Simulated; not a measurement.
# Charge state +2 of Al_i (8-fold void) in Al2O3 (R-3c), part 2 of 2

Aim: the structure, spin and electronic states of Al_i (8-fold void) in Al2O3 (R-3c) with charge +2. The model is a cell of 80 host atoms with 1 Al put in.

Plane-wave PAW DFT, PBEsol; relaxation and single points of a defect supercell at fixed charge in a uniform background.

So far: The starting structure; Relaxing the atoms, PBEsol.

## 3. Levels and charges at this geometry

Level of this step: plane-wave PAW DFT, PBEsol; single point of a charged defect supercell on the structure relaxed with PBEsol; PAW set soft_1.

Defect states can disperse in a cell of this size, so the energy is taken again at a 2×2×2 shifted mesh, on the relaxed structure. This run also reports how far each state near the gap is spread, and the spin density at the nuclei.

The sampling is now a 2×2×2 shifted mesh.

File qp2_M1.point/input.yaml:

```yaml
crystal:
  checkpoint: "../qp2_M1.relax.run"
  host: checkpoint
total_charge: 2
basis:
  ecutwfc: 420
  xc_grid: 2
hamiltonian:
  xc: pbesol
  pseudopotentials: { kind: paw, paw: { folder: soft_1 }, xc_functional: pbe }
kpoints:
  mp_grid: { grid: [2, 2, 2], shift: [0.5, 0.5, 0.5] }
magnetization:
  spin_polarized: true
  initial_magnetization: 1
  spin_locking: { lock_magnetization: hard }
scf:
  occupations: { method: fermi_dirac, width: 0.01 }
  max_iter: 100
output:
  forces: true
  eigenvalues: true
  charged_corrections:
    epsilon: [3.29, 3.29, 3.26]
    static_epsilon: [9.66, 9.66, 11.75]
    defect_position: [0.494839, 0.495925, 0.009237]
  eigenstates: { localisation: true }
  populations: true
  efg: {}
checkpoint:
  read: "../qp2_M1.relax.run"
  write: "../qp2_M1.point.run"
  compress: false
  write_wavefunctions: false
  write_every: 100000
```

Started as:

```
$ dft run input.yaml --threads 4 --pin off --max-ram 7536MiB --backend cpu --events-out ev --progress --plain --runs-dir out
```

Numbers of over 12 decimals in the logs are rounded to 6 here.

The log of the run:

```text
[...]
crystal.checkpoint: the structure is that of <dir>, a `relax` run, at its step 6: its result, under pbesol at a charge of 2 e; 81 atoms read, 0 with a starting moment; crystal.structure_sha256 for this input is
[...]
Crystal: 81 atoms, lattice volume = 684.717 Å³
Basis set: ecut = 420 eV, 13355 PW (Γ), exchange–correlation on 144×144×144 points (8 copies of the dense FFT grid, shifted against one another)
Bands: 274, of which v1, the nominal top of the filled ones, is band 193 counted from 1 (192 counted from 0)
Symmetry: 1 space group operations
[...]
k-points: 4 of 8 (time reversal used)
[...]
Starting moments: Σ|m| = 1 μB on 81 of 81 sites; this step starts from the density that it was given
[...]
SCF iter   7: F=-44371.933928 eV  HF=-44371.933928 eV  |F-HF|=2.26e-9  |Δ(HF+E_count)|=   1.26e-8  Δρ=6.28e-7 (↑5.94e-7 ↓6.28e-7)  dr2=6.59e-9  dr2_m=3.20e-10  M=1.000 μB ∫|m|=1.010 μB  ethr=1.42e-11  ⟨swp⟩=3.0  Hψ=4680  notcnv=0
SCF 1 converged in 7 iterations: F = -44371.933928 eV  dr2 = 6.59e-9
[...]
SCF converged after 7 iterations
Stability checked in part: among states of this total moment the steps that led to this state did not find it unstable. No probe was made; neither looks for a lower state of another moment (fixed_total_moment; see scf.lower_state_search)
Magnetization: 1.0000 μB (193.0000 up, 192.0000 down)
Absolute magnetization: 1.0103 μB (∫|ρ↑−ρ↓|, with the PAW one-centre terms)
[...]
Per-site moments (μB) at R_I (Å): [(0.00481295, 0.746764), (0.00385963, 0.755900), (0.00258373, 0.759731), [... 78 left out ...]
Free energy (F): -44371.933928 eV
[...]
Internal energy: -44371.933928 eV  (E = F + TS)
E sigma→0 (E₀):  -44371.933928 eV
Fermi energy:    14.335960 (↑ 15.006518, ↓ 10.791850) eV
[...]
--- Forces (eV/Å), atoms counted from 1 ---
  atom   1  Al     0.00485028     0.05109546     0.00609472
  atom   2  Al    -0.00687335     0.03877171    -0.01745900
  [... 7 atoms left out ...]
  atom  10  O     -0.05887925    -0.05356529    -0.01607066
  [... 1 atom left out ...]
  atom  12  Al     0.00047544    -0.00138933    -0.00776319
  [... 15 atoms left out ...]
  atom  28  O     -0.07286755     0.02008606     0.01931920
  [... 7 atoms left out ...]
  atom  36  O     -0.01508696     0.08068115    -0.01912925
  [... 10 atoms left out ...]
  atom  47  O      0.01770063    -0.07513377     0.01909444
  [... 11 atoms left out ...]
  atom  59  O      0.07228540    -0.02667269    -0.01867488
  [... 3 atoms left out ...]
  atom  63  Al    -0.00110832    -0.00262973     0.00872426
  [... 11 atoms left out ...]
  atom  75  O      0.05589372     0.05298934     0.01851544
  [... 5 atoms left out ...]
  atom  81  Al    -0.00230342    -0.00147413    -0.00596539
  max |Σ_I F_I| component: 2.45e-7 eV/Å
--- PAW observables at the nuclei: V_zz in 10²¹ V/m², potentials from the cell's mean, atoms counted from 1 ---
  atom   1  Al V_zz =    -1.118698   η = 0.7076   by run symmetry: allowed
            electrostatic potential = -1231.745988 V   contact ρ = 10082.374750 e/Å³   contact ρ_s (e/Å³): all electrons +0.612412, valence +0.626458
  [... 16 lines on atoms farther from the defect left out ...]
  atom  10  O  V_zz =    -3.230285   η = 0.6670   by run symmetry: allowed
[...]
atom  12  Al V_zz =    +0.038349   η = 0.0199   by run symmetry: allowed
[...]
atom  28  O  V_zz =    -3.231769   η = 0.6683   by run symmetry: allowed
[...]
atom  36  O  V_zz =    -3.227007   η = 0.6688   by run symmetry: allowed
[...]
atom  47  O  V_zz =    -3.231653   η = 0.6676   by run symmetry: allowed
[...]
atom  59  O  V_zz =    -3.228031   η = 0.6668   by run symmetry: allowed
[...]
atom  63  Al V_zz =    +0.039507   η = 0.0751   by run symmetry: allowed
[...]
atom  75  O  V_zz =    -3.230506   η = 0.6679   by run symmetry: allowed
[...]
atom  81  Al V_zz =    -0.287663   η = 0.0103   by run symmetry: allowed
[...]
F Makov-Payne    = n/a  (the rows are of the electrons' constant alone; dft place-levels tells what screens the charge)
[...]
--- Band table (eV; the first three rows and the last of 8) ---
[...]
[... further k-points left out ...]
--- Löwdin populations: 81 sites ---
  site symbol       q [e]    m [muB]
     0     Al      1.7382     0.0206
     1     Al      1.7305     0.0171
  [... 7 atoms left out ...]
     9      O      6.7367     0.0155
  [... 1 atom left out ...]
    11     Al      1.7631     0.0227
  [... 15 atoms left out ...]
    27      O      6.7366     0.0156
  [... 7 atoms left out ...]
    35      O      6.7367     0.0155
  [... 10 atoms left out ...]
    46      O      6.7366     0.0156
  [... 11 atoms left out ...]
    58      O      6.7367     0.0155
  [... 3 atoms left out ...]
    62     Al      1.7632     0.0228
  [... 11 atoms left out ...]
    74      O      6.7366     0.0156
  [... 5 atoms left out ...]
    80     Al      1.7871     0.0148
  spilling = 0.007875 (of n_electrons = 385.000000)
```

The job ended after 2.2 min (4 threads of Arm Neoverse V1, shared host; peak memory 3.8 GiB).

Reading the cycles: dr2 is the Hartree energy of the density residual (eV), the measure of convergence; HF is the Harris–Foulkes estimate of the energy, which meets the free energy F at convergence.

Under PBEsol at a 2×2×2 shifted mesh the largest force component on this structure is 0.08 eV/Å.

From eigenstates.tsv, first k-point; energies on the run's zero. The participation number counts the atoms that a state is spread over, of 81; bands count from 0.

| spin | band | energy (eV) | occupation | participation | largest share on | share |
| --- | --- | --- | --- | --- | --- | --- |
| down | 186 | 7.461 | 1.00 | 32.1 | O29 | 0.08 |
| down | 187 | 7.462 | 1.00 | 32.0 | O5 | 0.08 |
| down | 188 | 7.521 | 1.00 | 25.7 | O49 | 0.11 |
| down | 189 | 7.522 | 1.00 | 25.6 | O55 | 0.10 |
| down | 190 | 7.658 | 1.00 | 39.2 | O49 | 0.05 |
| down | 191 | 7.658 | 1.00 | 39.1 | O55 | 0.05 |
| down | 192 | 13.918 | 0.00 | 78.1 | O28 | 0.02 |
| down | 193 | 15.381 | 0.00 | 77.4 | O28 | 0.02 |
| down | 194 | 16.128 | 0.00 | 50.2 | Al63 | 0.04 |
| down | 195 | 16.540 | 0.00 | 63.9 | Al12 | 0.03 |
| down | 196 | 16.594 | 0.00 | 50.0 | O47 | 0.04 |
| up | 187 | 7.449 | 1.00 | 32.1 | O5 | 0.08 |
| up | 188 | 7.509 | 1.00 | 25.5 | O49 | 0.11 |
| up | 189 | 7.509 | 1.00 | 25.4 | O55 | 0.10 |
| up | 190 | 7.645 | 1.00 | 38.9 | O49 | 0.05 |
| up | 191 | 7.645 | 1.00 | 38.8 | O55 | 0.05 |
| up | 192 | 13.868 | 1.00 | 77.8 | O28 | 0.02 |
| up | 193 | 15.330 | 0.00 | 76.9 | O28 | 0.02 |
| up | 194 | 16.064 | 0.00 | 50.1 | Al63 | 0.05 |
| up | 195 | 16.495 | 0.00 | 64.0 | Al12 | 0.03 |
| up | 196 | 16.546 | 0.00 | 49.4 | O47 | 0.04 |
| up | 197 | 16.547 | 0.00 | 49.5 | O59 | 0.04 |

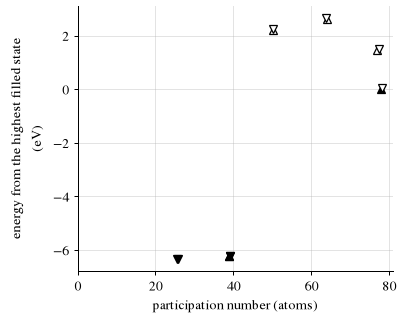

States next to the filling edge at the first k-point: energy against spread. Filled marks are occupied, open marks empty; triangles up and down are the spins.

Löwdin populations of the atoms near the centre, and their excess over far atoms of the same element, which can also hold differences between inequivalent host sites (the log counts sites from 0):

```csv
atom,distance from the centre (Å),electrons,excess
Al81,0.08,1.787,0.053
O47,1.81,6.737,-0.032
O10,1.82,6.737,-0.032
O28,1.87,6.737,-0.032
O59,1.88,6.737,-0.032
O75,1.93,6.737,-0.032
O36,1.93,6.737,-0.032
Al63,2.32,1.763,0.029
```

The atoms' spheres hold 0.47 of the 1 μB, none over 0.02 μB.

Contact couplings A = (2/3) μ0 ge μB gN μN ρs / (2S h), for each element's most abundant magnetic isotope:

```
atom  isotope  distance from the centre (Å)  contact spin density (e/Å³)  A (MHz)
Al81     27Al                          0.08                        0.788    136.2
Al63     27Al                          2.32                        0.744    128.5
Al12     27Al                          2.33                        0.740    127.8
 O47      17O                          1.81                         1.19   -107.0
 O75      17O                          1.93                         1.19   -107.0
 O28      17O                          1.87                         1.19   -106.9
 O36      17O                          1.93                         1.19   -106.7
 O59      17O                          1.88                         1.19   -106.7
 O10      17O                          1.82                         1.19   -106.6
Al74     27Al                          2.93                        0.614    106.1
```

From the caveats of place-levels on the PBEsol run of this state at a 2×2×2 shifted mesh, each cut to its opening words:

- charge +2 (1 μB): it parts from the run at its places by a charge that spreads by about 3.1 Å along one vector (1.4 Å or more is wide), by its potential at epsilon [3.29, 3.29, [...]
- charge +2 (1 μB): its displacements don't fall off away from the defect: farther atoms stand 0.03 Å off the host's places
- charge +2 (1 μB): its moments are held at its close (magnetization.spin_locking), by a field of 0.418 eV a Bohr magneton, and its energy and levels are of the state that this [...]

## 4. Results

| Property | Result |
| --- | --- |
| charge | +2 |
| total moment | 1.00 μB, locked in the input |
| energy gained in the first finished relaxation of this state as set up | 7.91 eV, from the start as set up |
| largest displacement from the places given at the start | 0.40 Å |
| neighbours of Al81 | O 1.87, O 1.87, O 1.87, O 1.87, O 1.87, O 1.87 Å |
| states at the filling edge | highest filled above lowest empty |

What this shows: At charge +2 the cell relaxes by 7.91 eV from its start (a figure that depends in part on that start) in its first finished relaxation; after the last one (PBEsol) atoms stand up to 0.40 Å from the places given at the start. place-levels (PBEsol) holds charge +2 at 1 μB, and puts (+3/+2) at 5.86 eV (no change of the lowest state) and (+2/+1) at 6.05 eV (with band filling) (no change of the lowest state) above the valence top, with a gap of 6.04 eV. The energy fell by 7.905 eV from the randomly displaced start; against the sites as typed, Al63 ends farthest off, by 0.40 Å, once the mean shift is taken out. Against a neutral run at the same places, place-levels reads the difference in charge as wide (3.11 Å where it is widest against the cell, wide from 1.36 Å); the carrier so read can be that of either run. Under PBEsol at a 2×2×2 shifted mesh, the highest filled level lies above the lowest empty one, over k-points or spin channels, under a smearing of 0.01 eV. Under PBEsol the spin or a carrier reads as spread out; as far as it is, those hyperfine couplings shrink as the cell grows and aren't those of a centre alone. Limits: PBEsol makes the gap too small and tends to spread out bound carriers.

[Logs are printed without paths, hosts, clocks, repeated set-up lines and the standing remarks that a program may print on its own settings, such as how far it seeks lower states.]

[Hosts, paths, dates, database ids (printed as entryN), source tags and the programs' standing remarks are cut or masked in the printed files.]

[A defect's name tells the site on which it was built; relaxed atoms can leave that site.]

[For some hosts the program warned that the k-mesh of the response run may be too coarse for force constants and the static dielectric constant; such warnings are not shown here.]
